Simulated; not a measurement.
**The cluster Be2S: trial inputs and their diagnosis**

3 inputs were typed for the cluster Be2S. Each is run as it stands; the log then has to tell whether the result can be used.

Program: an electronic-structure code, Gaussian basis. Level of theory: the settings change from run to run. These are calculated values, not measurements.

1 further run of the same task is left out (set aside as unsound or not needed). Runs told in other sessions of the task aren't counted.

### Step 1. The geometry

The structure was relaxed beforehand with PBE0-D4 in a triple-zeta def2 set.

3 atoms, charge 0, spin multiplicity 1.

Atoms are counted from 1 here; the program's logs count them from 0.

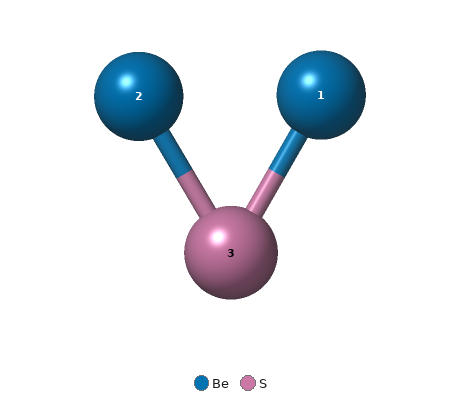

The structure; beryllium blue, sulfur pink; atoms are numbered from 1 in the order of the file.

### Step 2. Try 1

The input, in.yaml:

```yaml
crystal:
  periodic: [false, false, false]
  atoms:
    - {symbol: Be, position_ang: [-0.110884, -0.137454, -1.093507]}
    - {symbol: Be, position_ang: [0.882992, 0.528011, 0.410508]}
    - {symbol: S, position_ang: [-0.772109, -0.390557, 0.682999]}
basis:
  gaussian: {orbitals: "6-31++G**", fitting: {mean_field: cc-pVTZ-jkfit}, final_grid: {core_spheres: 5, valence_spheres: 4, degree: 11}, point_charges: [{charge: 1.00, position_ang: [5.480, 0.882, 0.305]}]}
hamiltonian: {xc: {name: LC-wPBE}}
scf: {lower_state_search: light}
output: {forces: true}
```

The run is started by

```sh
dft run in.yaml --threads 4 --pin off --events-out ev --progress --plain --max-ram 3916MiB
```

Log:

```text
Functional definition: LC-wPBE
  name "LC-wPBE"
  cite "Vydrov & Scuseria, J. Chem. Phys. 125, 234109 (2006) doi:10.1063/1.2409292"
  cite "Heyd & Scuseria, J. Chem. Phys. 120, 7274 (2004) doi:10.1063/1.1668634"
  cite "Ernzerhof & Perdew, J. Chem. Phys. 109, 3313 (1998) doi:10.1063/1.476928"
  cite "Perdew, Burke & Ernzerhof, Phys. Rev. Lett. 77, 3865 (1996) doi:10.1103/PhysRevLett.77.3865"
  parent pbe
  parameter omega = 0.4/bohr
  exchange = pbe_x_sr(omega) + exact_x_lr(omega)
  correlation = pbe_c
Error: <dir> the basis set cc-pVTZ-JKFIT has no functions for Be
```

Run time: 0.1 s. Hardware: 4 threads of Arm Neoverse V1, shared host.

What is wrong: The program refused the input. The fitting set named has no entry for an element of this molecule. Cure: leave the fitting key out, or name a set that covers all elements and suits the basis.

### Step 3. Try 2

The input, in.yaml:

```yaml
crystal:
  periodic: [false, false, false]
  atoms:
    - {symbol: Be, position_ang: [-0.110884, -0.137454, -1.093507]}
    - {symbol: Be, position_ang: [0.882992, 0.528011, 0.410508]}
    - {symbol: S, position_ang: [-0.772109, -0.390557, 0.682999]}
basis:
  gaussian: {orbitals: cc-pVDZ, nuclear_model: gaussian}
hamiltonian: {xc: {name: RPBE}, dispersion: d3bjatm}
smearing: {width: 0.1}
output: {forces: true}
```

The command is unchanged.

Log:

```text
Error: YAML parse error: error: line 10 column 1: unknown field `smearing`, expected one of crystal, accuracy, basis, kpoints, hamiltonian, magnetization, projection, total_charge, correlation, batch, efield, external_charges, scf, relax, neb, saddle, md, ramp, phonons, dielectric, real_time, elastic, magnetic_configurations, gw, evaluate, workflow, output, checkpoint, execution
  --> <input>:10:1
   |
 8 |   gaussian: {orbitals: cc-pVDZ, nuclear_model: gaussian}
 9 | hamiltonian: {xc: {name: RPBE}, dispersion: d3bjatm}
10 | smearing: {width: 0.1}
   | ^ unknown field `smearing`, expected one of crystal, accuracy, basis, kpoints, hamiltonian, magnetization, projection, total_charge, correlation, batch, efield, external_charges, scf, relax, neb, saddle, md, ramp, phonons, dielectric, real_time, elastic, magnetic_configurations, gw, evaluate, workflow, output, checkpoint, execution
11 | output: {forces: true}
   |
```

Run time: 0.05 s. Hardware: 4 threads of Arm Neoverse V1, shared host.

What is wrong: The program refused the input. The input holds a key that doesn't belong there. Cure: remove the key, or spell it as the input reference has it.

### Step 4. Try 3

The input, in.yaml:

```yaml
crystal:
  periodic: [true, true, true]
  atoms:
    - {symbol: Be, position_ang: [-0.156982, -0.005788, -0.732789]}
    - {symbol: Be, position_ang: [0.571655, 0.273627, 0.432925]}
    - {symbol: S, position_ang: [-0.615309, -0.363724, 1.103241]}
basis:
  gaussian: {orbitals: def2-mTZVP, point_charges: [{charge: 0.50, position_ang: [4.859, -0.616, 0.485]}]}
hamiltonian: {xc: {name: HF}}
correlation: {method: bccd_t}
scf: {omitted_lower_state_checks: [starts]}
```

Launched as before.

Log:

```text
Error: YAML parse error: error: line 2 column 3: crystal: missing field `lattice` (a structure is typed as `lattice` and `atoms`, a molecule's as `atoms` in Å alone, or read from a run's directory, `checkpoint`)
 --> <input>:2:3
  |
1 | crystal:
2 |   periodic: [true, true, true]
  |   ^ crystal: missing field `lattice` (a structure is typed as `lattice` and `atoms`, a molecule's as `atoms` in Å alone, or read from a run's directory, `checkpoint`)
3 |   atoms:
4 |     - {symbol: Be, position_ang: [-0.156982, -0.005788, -0.732789]}
  |
```

Run time: 0.05 s. Hardware: 4 threads of Arm Neoverse V1, shared host.

Diagnosis: Refused before any calculation. The molecule is marked periodic without a cell. Its coordinates are also moved off the relaxed structure (shortest distance 1.40 Å, against 1.91 Å), and have to be restored too. Cure: set periodic to false, or give a lattice, and remove the point charge.

### Step 5. How the tries ended

| try | level | ended | cause | time |
| --- | --- | --- | --- | --- |
| 1 | LC-wPBE/6-31++G** | refused | the fitting set named has no entry for an element of this molecule | 0.1 s |
| 2 | RPBE/cc-pVDZ | refused | the input holds a key that doesn't belong there | 0.05 s |
| 3 | BCCD(T)/def2-mTZVP | refused | the molecule is marked periodic without a cell | 0.05 s |

In words: 3 refused. A refusal costs next to no computing time.
